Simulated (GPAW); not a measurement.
# TiSe2: optical spectrum from first principles

Aim: the dielectric function of TiSe2, and the optical constants that follow from it. The cell comes from an older database entry, whose edges can differ from later determinations, mostly by under a per cent.

Method: DFT, LDA, plane-wave PAW (GPAW data sets), scalar-relativistic, RPA, optical limit, in GPAW 26.7.0.

**1. Starting point**

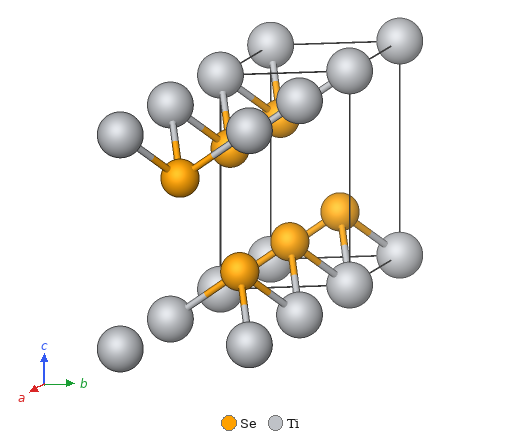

The cell as given, slightly off an axis (selenium orange, titanium light grey). 3×1×1 cells are drawn. Bonds to atoms that aren't drawn are left out. Some periodic images of atoms are drawn too.

**2. Ground state**

First the ground state: is it a metal or has it a gap?

This step: DFT, LDA, plane-wave PAW (GPAW data sets), scalar-relativistic, ground state (GPAW 26.7.0).

File gs.py:

```python
from ase import Atoms
from ase.dft.bandgap import bandgap
from gpaw import GPAW, PW, FermiDirac

atoms = Atoms(['Se', 'Se', 'Ti'],
              cell=[[3.536000000010, 0.000000000000, 0.000000000000],
                    [-1.768000000005, 3.062265827791, 0.000000000000],
                    [0.000000000000, 0.000000000000, 6.004000000000]],
              scaled_positions=[[0.666666666667, 0.333333333333, 0.744800000000],
                                [0.333333333333, 0.666666666667, 0.255200000000],
                                [0.000000000000, 0.000000000000, 0.000000000000]],
              pbc=[True, True, True])
atoms.calc = GPAW(mode=PW(450), xc='LDA', kpts={'size': (9, 9, 4), 'gamma': True},
                  occupations=FermiDirac(0.05), maxiter=150, txt='gs.txt')
print('energy (eV)', atoms.get_potential_energy())
print('Fermi level (eV)', atoms.calc.get_fermi_level())
print('valence electrons', atoms.calc.get_number_of_electrons())
print('gap (eV)', bandgap(atoms.calc, output=None)[0])
print('direct gap (eV)', bandgap(atoms.calc, direct=True, output=None)[0])
atoms.calc.write('gs.gpw')
```

Command:

```bash
OMP_NUM_THREADS=1 python gs.py
```

Numbers of over 12 decimals in the logs are rounded to 6 here.

What it wrote:

```text
__  _  _
 | _ |_)|_||  |
 |__||  | ||/\| - 26.7.0

Versions:
  Python: 3.12.14
  ASE:    3.29.0
  Numpy:  2.5.5
  Scipy:  1.18.1
  Libxc:  7.0.0

Input parameters:
  mode=PW(ecut=450.000000),
  kpts=MonkhorstPack(size=(9, 9, 4), gamma=True),
  maxiter=150,
  occupations=Occupations(name='fermi-dirac', width=0.05, fixmagmom=False),
  xc=XC(name='LDA')

Diagonalizing LCAO Hamiltonian
Converting LCAO to pw mode

            Se

         Se

       Ti

Atoms  # Å, Bohr magnetons
|   | symbol |         x |        y |        z |    initial magnetic moments |
| 0 |     Se |  1.768000 | 1.020755 | 4.471779 | ( 0.0000,  0.0000,  0.0000) |
| 1 |     Se | -0.000000 | 2.041511 | 1.532221 | ( 0.0000,  0.0000,  0.0000) |
| 2 |     Ti |  0.000000 | 0.000000 | 0.000000 | ( 0.0000,  0.0000,  0.0000) |

Unit cell  # Å
| periodic |         x |        y |        z |  lengths |     angles |
|      yes |  3.536000 | 0.000000 | 0.000000 | 3.536000 |  90.000000 |
|      yes | -1.768000 | 3.062266 | 0.000000 | 3.536000 |  90.000000 |
|      yes |  0.000000 | 0.000000 | 6.004000 | 6.004000 | 120.000000 |

Number of symmetries: 12
Symmetry operations  # r_c * U_cc + t_c -> r_c
|    | kind |            matrix            |
|  0 |  σ   |  1, 1, 0,  0,-1, 0,  0, 0, 1 |
|  1 |  S6  |  1, 1, 0, -1, 0, 0,  0, 0,-1 |
|  2 |  E   |  1, 0, 0,  0, 1, 0,  0, 0, 1 |
|  3 |  C2  |  1, 0, 0, -1,-1, 0,  0, 0,-1 |
|  4 |  C2  |  0, 1, 0,  1, 0, 0,  0, 0,-1 |
|  5 |  C3  |  0, 1, 0, -1,-1, 0,  0, 0, 1 |
|  6 |  S6  |  0,-1, 0,  1, 1, 0,  0, 0,-1 |
|  7 |  σ   |  0,-1, 0, -1, 0, 0,  0, 0, 1 |
|  8 |  σ   | -1, 0, 0,  1, 1, 0,  0, 0, 1 |
|  9 |  i   | -1, 0, 0,  0,-1, 0,  0, 0,-1 |
| 10 |  C3  | -1,-1, 0,  1, 0, 0,  0, 0, 1 |
| 11 |  C2  | -1,-1, 0,  0, 1, 0,  0, 0,-1 |

BZ-sampling:
  Number of BZ points: 324
  Number of IBZ points: 43

  Monkhorst-Pack size: [9, 9, 4]
  Monkhorst-Pack shift: [0.0, 0.0, 0.125]

K-points  # in reciprocal-cell coordinates
|     |                                coordinates |     weight |
|   0 | (  0.00000000,   0.00000000,   0.00000000) | 0.00308642 |
|   1 | (  0.00000000,   0.00000000,   0.25000000) | 0.00617284 |
|   2 | (  0.00000000,   0.00000000,   0.50000000) | 0.00308642 |
|   3 | (  0.11111111,   0.00000000,  -0.25000000) | 0.01851852 |
|   4 | (  0.11111111,   0.00000000,   0.00000000) | 0.01851852 |
|   5 | (  0.11111111,   0.00000000,   0.25000000) | 0.01851852 |
|   6 | (  0.11111111,   0.00000000,   0.50000000) | 0.01851852 |
|   7 | (  0.22222222,  -0.11111111,   0.00000000) | 0.01851852 |
|   8 | (  0.22222222,  -0.11111111,   0.25000000) | 0.03703704 |
|   9 | (  0.22222222,  -0.11111111,   0.50000000) | 0.01851852 |
| ... |                                            |            |
|  42 | (  0.44444444,   0.44444444,   0.50000000) | 0.01851852 |

Plane wave coefficients: 1422
Cutoff: 450.000000 eV

Spin-components: 1 (collinear spins)
Bands:           19
Projectors:      16
Spin-degeneracy: 2
Datatype:        complex128

Parallelization:
  kpt:    1
  domain: 1
  band:   1

Density:
  Valence electrons: 24.0
  Components: 1
  Grid points: [18 18 30]
  Charge: 0.0  # |e|

Potential:
  Grid points: [18 18 30]

species:
  Se:
    name:    Selenium
    id:
    Z:       34.0
    valence: 6
    core:    28
    charge:  0.0  # [|e|]
    compensation charges:
      type: gauss
      rc: 0.27  # [Å]
      lmax: 2
    cutoffs:
      filter: 1.77  # [Å]
      core: 2.67  # [Å]
    projectors
    | kind |    occ | energy [eV] | rcut [Å] |
    |   4s |  2.000 |     -17.472 |    0.847 |
    |   4p |  4.000 |      -6.656 |    1.005 |
    |    s |        |       9.739 |    0.847 |
    |    p |        |      20.555 |    1.005 |
    |    d |        |       0.000 |    0.847 |

    Using partial waves for Se as LCAO basis

  Ti:
    name:    Titanium
    id:
    Z:       22.0
    valence: 12
    core:    10
    charge:  0.0  # [|e|]
    compensation charges:
      type: gauss
      rc: 0.38  # [Å]
      lmax: 2
    cutoffs:
      filter: 2.23  # [Å]
      core: 1.02  # [Å]
    projectors
    | kind |    occ | energy [eV] | rcut [Å] |
    |   3s |  2.000 |     -62.257 |    1.270 |
    |   4s |  2.000 |      -4.593 |    1.270 |
    |   3p |  6.000 |     -38.791 |    1.058 |
    |   4p |  0.000 |      -1.536 |    1.058 |
    |   3d |  2.000 |      -4.463 |    1.058 |
    |    d |        |      22.748 |    1.058 |

    Using partial waves for Ti as LCAO basis

Reference energy: -155208.296340  # eV

eigensolver:
  PPCG
  Converge bands: occupied
  niter=2

density mixing:
  MSR1-Mixer
  Pratt-step length: 0.05
  Maximum mixing coefficient: 0.75
  Old densities: 10
  SVD Regularization: 0.005
  Good broyden scale: 1.0
  Trust region scale: 1.0
  Backstep threshold: 4.0
  History deletion threshold: 6.0
  Fourier metric: weight=20.0, sigma=0.015

occupation numbers:
  Fermi-Dirac:
    width: 0.0500  # eV

poisson solver:
  ecut: 3600.000000  # eV

xc functional:
  name: None

convergence criteria:
- Maximum [total energy] change in last 3 cyles: 0.0005 eV / valence electron
- Maximum integral of absolute [dens]ity change: 0.0001 electrons / valence electron
- Maximum integral of absolute [eigenst]ate change: 4e-08 eV^2 / valence electron
maximum number of iterations: 150

SCF iterations
|iter     |      energy | eigst |  dens |
|iter:   1||  -19.560127 | -0.09 |       |
|iter:   2||  -19.436723 | -2.29 | -1.15 |
|iter:   3||  -19.183869 | -1.87 | -1.22 |
|iter:   4||  -19.154652 | -2.50 | -1.51 |
|iter:   5||  -19.157414 | -3.08 | -1.85 |
|iter:   6||  -19.152079c| -3.61 | -2.09 |
|iter:   7||  -19.152071c| -5.12 | -3.07 |
|iter:   8||  -19.152072c| -6.00 | -3.55 |
|iter:   9||  -19.152072c| -7.25 | -4.31c|
|iter:  10||  -19.152072c| -7.69c| -4.95c|

Converged in 10 steps
SCF loop duration: 20.780 s (2.078 s/step)
Energy contributions relative to reference atoms: (reference = -155208.296340)

Energy contributions:
  Kinetic:          21.330479
  Coulomb:         -22.707364
  Zero:             -0.073972
  External:          0.000000
  Xc:              -17.697933
  Entropy:          -0.006564
  Spinorbit:         0.000000
  ----------------------------
  Free energy:     -19.155354
  Extrapolated:    -19.152072

dipole moment: (-5.662070, -9.806992, -19.227978)  # |e|*Ang

Fermi level: 6.015
Eigenvalues  # (at kpt = [0.000, 0.000, 0.000])
| band index |      eig [eV] | occ [0-2] |
|          0 |       -50.946 |     2.000 |
|          1 |       -27.494 |     2.000 |
|          2 |       -27.484 |     2.000 |
|          3 |       -27.484 |     2.000 |
|          4 |        -7.938 |     2.000 |
|          5 |        -6.512 |     2.000 |
|          6 |         0.673 |     2.000 |
|          7 |         3.741 |     2.000 |
|          8 |         3.741 |     2.000 |
|          9 |         6.237 |     0.024 |
|         10 |         6.466 |     0.000 |
|         11 |         6.466 |     0.000 |
|         12 |         6.524 |     0.000 |
|         13 |         6.524 |     0.000 |
|         14 |         6.635 |     0.000 |
|         15 |         9.374 |     0.000 |
|         16 |         9.374 |     0.000 |
|        ... |               |           |
|         18 |        11.650 |     0.000 |

No gap
No difference between direct/indirect transitions

--- standard output ---
energy (eV) -19.152072
Fermi level (eV) 6.015419
valence electrons 24.0
gap (eV) 0.0
direct gap (eV) 0.0
```

Run time: 23 s. Hardware: 1 thread of Arm Neoverse V1, shared host; peak memory 0.16 GiB.

This step gave:

| Quantity | Value |
| --- | --- |
| energy | -19.15 eV |
| Fermi energy | 6.015 eV |
| electrons | 24 |

There are states at the Fermi level within the smearing, so the occupations stay smeared and the carriers get a Drude term.

**3. Bands for the response**

The response needs many more empty bands than the density does.

This step: DFT, LDA, plane-wave PAW (GPAW data sets), scalar-relativistic, bands at fixed density (GPAW 26.7.0).

File nscf.py:

```python
from ase.dft.bandgap import bandgap
from gpaw import GPAW, FermiDirac

calc = GPAW('gs.gpw').fixed_density(kpts={'size': (16, 16, 8), 'gamma': True}, nbands=50, convergence={'bands': 44},
                                    occupations=FermiDirac(0.05), txt='nscf.txt')
print('gap (eV)', bandgap(calc, output=None)[0])
print('direct gap (eV)', bandgap(calc, direct=True, output=None)[0])
print('top band over the Fermi level (eV)', min(calc.get_eigenvalues(kpt=k)[43] for k in range(len(calc.get_ibz_k_points()))) - calc.get_fermi_level())
calc.write('full.gpw', mode='all')
```

Command:

```bash
OMP_NUM_THREADS=1 python nscf.py
```

What it wrote:

```text
Diagonalizing LCAO Hamiltonian
Converting LCAO to pw mode
convergence criteria:
- Maximum integral of absolute [eigenst]ate change: 4e-08 eV^2 / valence electron
maximum number of iterations: 150

SCF iterations
|iter     |      energy | eigst |  dens |
|iter:   1||             | +3.41 |       |
|iter:   2||             | +2.10 |       |
|iter:   3||             | +1.13 |       |
|iter:   4||             | -0.07 |       |
|iter:   5||             | -1.07 |       |
|iter:   6||             | -2.06 |       |
|iter:   7||             | -2.84 |       |
|iter:   8||             | -3.76 |       |
|iter:   9||             | -4.53 |       |
|iter:  10||             | -5.43 |       |
|iter:  11||             | -6.16 |       |
|iter:  12||             | -6.93 |       |
|iter:  13||             | -7.50c|       |
SCF steps: 13
  __  _  _
 | _ |_)|_||  |
 |__||  | ||/\| - 26.7.0

Versions:
  Python: 3.12.14
  ASE:    3.29.0
  Numpy:  2.5.5
  Scipy:  1.18.1
  Libxc:  7.0.0

Input parameters:
  mode=PW(ecut=450.000000),
  convergence={'bands': 44},
  gpts=array([18, 18, 30]),
  kpts=MonkhorstPack(size=(16, 16, 8), gamma=True),
  maxiter=150,
  nbands=50,
  occupations=Occupations(name='fermi-dirac', width=0.05, fixmagmom=False),
  parallel={},
  xc=XC(name='LDA')

--- standard output ---
gap (eV) 0.0
direct gap (eV) 0.0
top band over the Fermi level (eV) 26.290795
```

Wall time 5.7 min (1 thread); peak memory 0.46 GiB.

**4. Dielectric function, RPA**

Local fields let the induced charge screen the field inside the cell, which as a rule lowers ε, most along directions where the density is uneven.

This step: DFT, LDA, plane-wave PAW (GPAW data sets), scalar-relativistic, RPA, optical limit (GPAW 26.7.0).

File df.py:

```python
from gpaw.response.df import DielectricFunction

df = DielectricFunction('full.gpw', frequencies={'type': 'nonlinear', 'domega0': 0.03, 'omega2': 8},
                        ecut=30,
                        eta=0.1,
                        nbands=44,
                        rate=0.05,
                        txt='df.txt')
for direction in ['x', 'z']:
    df.get_dielectric_function(xc='RPA', direction=direction, filename=f'df_{direction}.csv')
```

Command:

```bash
OMP_NUM_THREADS=1 python df.py
```

What it wrote:

```text
Using integrator: PointIntegrator
NonLinearFrequencyDescriptor(from 0.000 to 88.070 eV, 529 points)
Nonperiodic BCs:  [False False False]
Using integrator: PointIntegrator
NonLinearFrequencyDescriptor(from 0.000 to 88.070 eV, 529 points)
Nonperiodic BCs:  [False False False]
Using integrator: PointIntegrator

Calculating chi0 body with:
    Ground state adapter containing:
    Number of spins: 1
    Number of kpoints: 2048
    Number of irreducible kpoints: 213
    Number of completely occupied states: 9
    Number of partially occupied states: 15

    Linear response parametrization:
    q_c: [0.0, 0.0, 0.0]
    Number of frequency points: 529
    Planewave cutoff: 30.0
    Number of bands: 44
    Number of planewaves: 23
    Broadening (eta): 0.1

Integrating chi0 body.

Symmetries of q_c:
    Direct symmetries (Uq -> q): 12
    Indirect symmetries (TUq -> q): 0
In total 12 allowed symmetries.

213 groups of equivalent kpoints. 89.599609375% reduction.

Integral kind: spectral function

Calculating chi0 optical extensions with:
    Ground state adapter containing:
    Number of spins: 1
    Number of kpoints: 2048
    Number of irreducible kpoints: 213
    Number of completely occupied states: 9
    Number of partially occupied states: 15

    Linear response parametrization:
    Number of frequency points: 529
    Planewave cutoff: 30.0
    Number of bands: 44
    Number of planewaves: 23
    Broadening (eta): 0.1
Integrating chi0 head and wings.

Symmetries of q_c:
    Direct symmetries (Uq -> q): 12
    Indirect symmetries (TUq -> q): 0
In total 12 allowed symmetries.

213 groups of equivalent kpoints. 89.599609375% reduction.

Integral kind: spectral function wings

Calculating drude chi0 with:
    Number of frequency points:529
    Plasma frequency decay rate: 0.05 eV

    Ground state adapter containing:
    Number of spins: 1
    Number of kpoints: 2048
    Number of irreducible kpoints: 213
    Number of completely occupied states: 9
    Number of partially occupied states: 15

Symmetries of q_c:
    Direct symmetries (Uq -> q): 12
    Indirect symmetries (TUq -> q): 0
In total 12 allowed symmetries.

213 groups of equivalent kpoints. 89.599609375% reduction.

Integral kind: intraband
Plasma frequency:
[[2.5 +0.j 0.  +0.j 0.  +0.j]
 [0.  +0.j 2.5 +0.j 0.  +0.j]
 [0.  +0.j 0.  +0.j 1.12-0.j]]
```

It took 64 s on 1 thread; peak memory 0.26 GiB.

Some rows of df_x.csv (energy; Re and Im without local fields; Re and Im with them):

```text
0.000000, 2557.359103, 0.000000, 2556.163118, 0.000000
0.555532, 11.742970, 17.288617, 10.852956, 17.090957
1.143969, 10.124917, 26.608991, 9.584077, 25.817571
1.768324, -2.163800, 13.470877, -2.269673, 13.212867
2.431988, 4.727789, 8.556192, 4.378757, 8.431406
3.138794, 4.945289, 9.338505, 4.424609, 9.068206
3.893091, 1.919833, 9.912846, 1.629169, 9.478998
4.699832, -1.776505, 7.523909, -1.784433, 7.392109
5.564682, -1.299088, 5.208470, -1.499271, 5.191372
6.494155, -0.535597, 2.175384, -0.871719, 2.100538
7.495775, 2.136621, 2.816505, 1.462373, 2.636912
8.578281, 1.158253, 5.242245, 0.642733, 4.350443
9.751884, -0.099688, 4.261105, -0.283898, 3.247255
11.028587, -1.065925, 3.512306, -0.464301, 2.516802
12.422601, -1.078493, 2.012499, -0.563975, 1.659047
13.950874, -1.085070, 1.767629, -0.251090, 1.610026
15.633783, -0.803319, 0.766300, -0.367474, 0.900555
17.496047, -0.324653, 0.409177, -0.205446, 0.697353
19.567954, 0.019417, 0.267055, 0.062697, 0.420330
```

The Im ε has structure finer than the step of the table below, so its rows give means over 1 eV, whole bins alone (the curve runs from 0.305 to 19.9 eV). Peaks (eV: height): E ∥ x 1.0: 29.0, 3.4: 10.2; E ∥ z 1.2: 6.32, 3.2: 5.83, 5.1: 5.79, 6.5: 4.53, 8.4: 7.84.

Sum at mesh points, not converged in k. The Im ε by photon energy; means over each step:

| photon energy (eV) | E ∥ x | E ∥ z |
| --- | --- | --- |
| 1 | 23.5 | 5.48 |
| 2 | 10.8 | 4.68 |
| 3 | 9.27 | 4.71 |
| 4 | 9.61 | 4.97 |
| 5 | 6.53 | 5.32 |
| 6 | 3.75 | 4.03 |
| 7 | 2.20 | 4.02 |
| 8 | 3.57 | 5.60 |
| 9 | 4.10 | 5.45 |
| 10 | 2.98 | 2.97 |
| 11 | 2.41 | 2.80 |
| 12 | 1.97 | 2.20 |
| 13 | 1.61 | 2.04 |
| 14 | 1.51 | 1.83 |
| 15 | 1.18 | 1.39 |
| 16 | 0.906 | 0.973 |
| 17 | 0.835 | 0.741 |
| 18 | 0.621 | 0.700 |
| 19 | 0.481 | 0.586 |

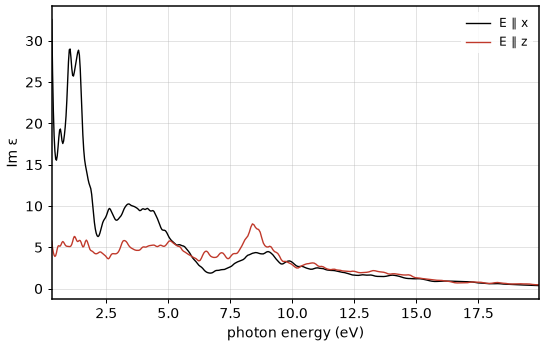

Im ε against photon energy.

Values under 1 per cm are given as 1; sum at mesh points, not converged in k. Table of absorption coefficient by photon energy:

| photon energy (eV) | E ∥ x (1/cm) | E ∥ z (1/cm) |
| --- | --- | --- |
| 1.99 | 4.9e5 | 1.8e5 |
| 3.98 | 8.3e5 | 4.2e5 |
| 6.02 | 1.1e6 | 6.4e5 |
| 8.03 | 8.7e5 | 9.9e5 |
| 10.03 | 1.4e6 | 1.4e6 |
| 12.02 | 1.4e6 | 1.4e6 |
| 14.04 | 1.4e6 | 1.5e6 |
| 16.03 | 1.2e6 | 1.4e6 |
| 18.05 | 1.1e6 | 1.0e6 |

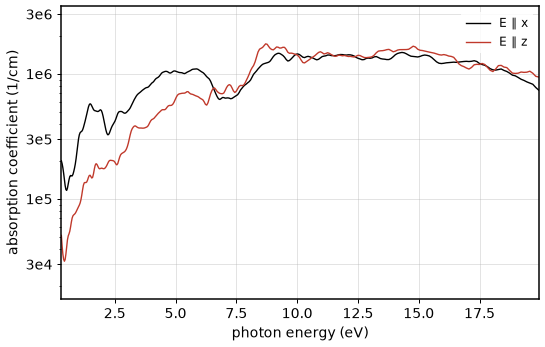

Absorption coefficient against photon energy.

The Im ε, E ∥ x has structure finer than the step of the table below, so its rows give means over 1 eV, whole bins alone (the curve runs from 0.305 to 19.9 eV). Peaks (eV: height): without local fields 1.0: 29.8, 3.4: 10.7, 9.0: 5.52; with local fields 1.0: 29.0, 3.4: 10.2.

Sum at mesh points, not converged in k. Table of Im ε, E ∥ x by photon energy; means over each step:

| photon energy (eV) | without local fields | with local fields |
| --- | --- | --- |
| 1 | 24.1 | 23.5 |
| 2 | 11.0 | 10.8 |
| 3 | 9.51 | 9.27 |
| 4 | 10.0 | 9.61 |
| 5 | 6.63 | 6.53 |
| 6 | 3.80 | 3.75 |
| 7 | 2.28 | 2.20 |
| 8 | 4.12 | 3.57 |
| 9 | 5.01 | 4.10 |
| 10 | 3.97 | 2.98 |
| 11 | 3.33 | 2.41 |
| 12 | 2.41 | 1.97 |
| 13 | 1.94 | 1.61 |
| 14 | 1.61 | 1.51 |
| 15 | 1.04 | 1.18 |
| 16 | 0.686 | 0.906 |
| 17 | 0.494 | 0.835 |
| 18 | 0.384 | 0.621 |
| 19 | 0.295 | 0.481 |

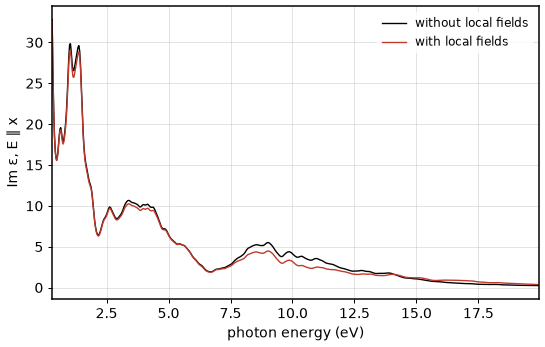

Im ε, E ∥ x against photon energy.

Sum at mesh points, not converged in k. The loss function −Im 1/ε at q → 0 by energy loss; read off at these points:

| energy loss (eV) | E ∥ x | E ∥ z |
| --- | --- | --- |
| 2.0 | 0.109 | 0.0866 |
| 4.0 | 0.102 | 0.107 |
| 6.0 | 0.214 | 0.200 |
| 6.7 | 0.530 | 0.190 |
| 8.0 | 0.237 | 0.127 |
| 10.0 | 0.297 | 0.317 |
| 12.0 | 0.459 | 0.445 |
| 14.0 | 0.596 | 0.530 |
| 16.0 | 1.06 | 0.835 |
| 18.0 | 1.62 | 1.54 |

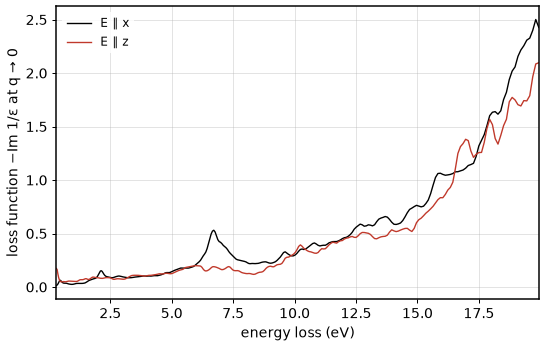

Loss function −Im 1/ε at q → 0 against energy loss.

The reflectivity at normal incidence has structure finer than the step of the table below, so its rows give means over 2 eV, whole bins alone (the curve runs from 0.305 to 19.9 eV). Peaks (eV: height): E ∥ x 1.5: 60.5, 4.6: 44.0, 9.3: 33.1, 15.5: 29.4; E ∥ z 1.2: 30.0, 3.2: 27.0, 8.8: 39.3, 9.5: 38.4, 11.0: 29.6, 14.9: 33.0, 16.4: 31.7.

Sum at mesh points, not converged in k. Reflectivity at normal incidence against photon energy; means over each step:

| photon energy (eV) | E ∥ x (%) | E ∥ z (%) |
| --- | --- | --- |
| 2 | 44.1 | 25.1 |
| 4 | 39.7 | 24.5 |
| 6 | 35.0 | 21.7 |
| 8 | 20.0 | 27.2 |
| 10 | 29.4 | 31.0 |
| 12 | 27.6 | 25.6 |
| 14 | 25.4 | 26.7 |
| 16 | 24.8 | 29.4 |
| 18 | 23.4 | 20.5 |

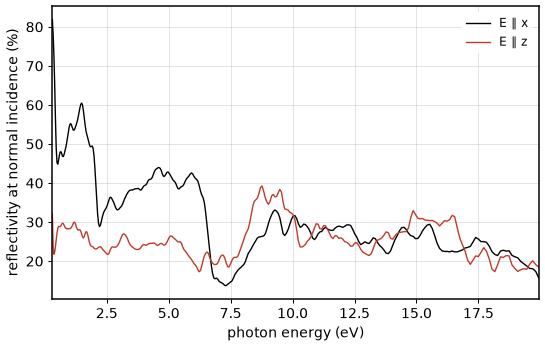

Reflectivity at normal incidence against photon energy.

Optical constants at common wavelengths, from n + ik = √ε:

| wavelength (nm) | n x | k x | R (%) x | 1/α x | n z | k z | R (%) z | 1/α z |
| --- | --- | --- | --- | --- | --- | --- | --- | --- |
| 1064 | 4.31 | 2.989 | 53.6 | 28 nm | 3.07 | 0.967 | 29.9 | 88 nm |
| 800 | 2.69 | 3.545 | 58.9 | 18 nm | 2.71 | 0.940 | 26.0 | 68 nm |
| 532 | 2.55 | 1.512 | 31.5 | 28 nm | 2.50 | 0.862 | 23.1 | 49 nm |
| 365 | 2.64 | 1.942 | 38.0 | 15 nm | 2.40 | 1.098 | 24.8 | 26 nm |
| 308 | 2.33 | 2.070 | 39.4 | 12 nm | 2.39 | 1.056 | 24.2 | 23 nm |
| 248 | 1.54 | 2.074 | 42.7 | 9.5 nm | 2.27 | 1.245 | 25.8 | 16 nm |
| 193 | 0.85 | 1.359 | 35.3 | 11 nm | 2.05 | 1.036 | 21.0 | 15 nm |

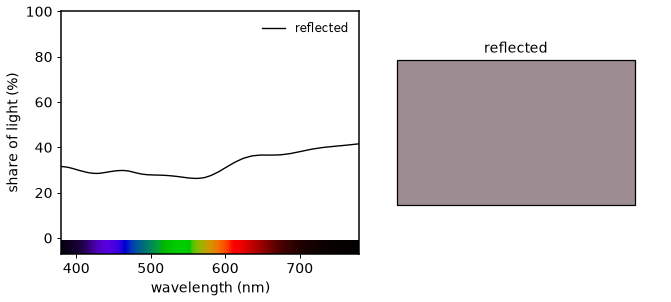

Light reflected across the visible range, with the colour that it makes of daylight (sRGB).

In reflection the computed colour is faintly pink-red: x = 0.324, y = 0.320, luminous reflectivity 28 %.

**5. Results**

In words: At this level (LDA, RPA) TiSe2 is a metal. The mesh is too coarse to trust the carriers' weight, the reflectivity or the colour to better than tens of per cent. In reflection the computed colour is faintly pink-red: x = 0.324, y = 0.320, luminous reflectivity 28 %. The carriers' damping of 0.05 eV is typed, not computed; it shapes the response at the lowest energies. The run has no spin polarisation; magnetic order or correlation, untested here, could change the spectrum. In this version of GPAW the matrix elements of the optical limit are incomplete, which can lower ε − 1 by up to a tenth where first-row anions or d states rule, and shift it by more in d metals. GPAW's carrier term has the form −ωp²/(ω + i·rate)², which damps like twice the rate and fails at low energy, so the curves leave the lowest energies out. The sum runs over mesh points 0.13 Å⁻¹ apart with no interpolation, so peaks are partly noise of the mesh, and the Drude plasma energy, a sum over the Fermi surface, isn't converged.

[Machine, clock and banner lines and Python warnings are left out of the logs.]

[Logs are printed without paths, hosts, clocks, repeated set-up lines and the standing remarks that a program may print on its own settings, such as how far it seeks lower states.]

[Hosts, paths, dates, database ids (printed as entryN), source tags and the programs' standing remarks are cut or masked in the printed files.]
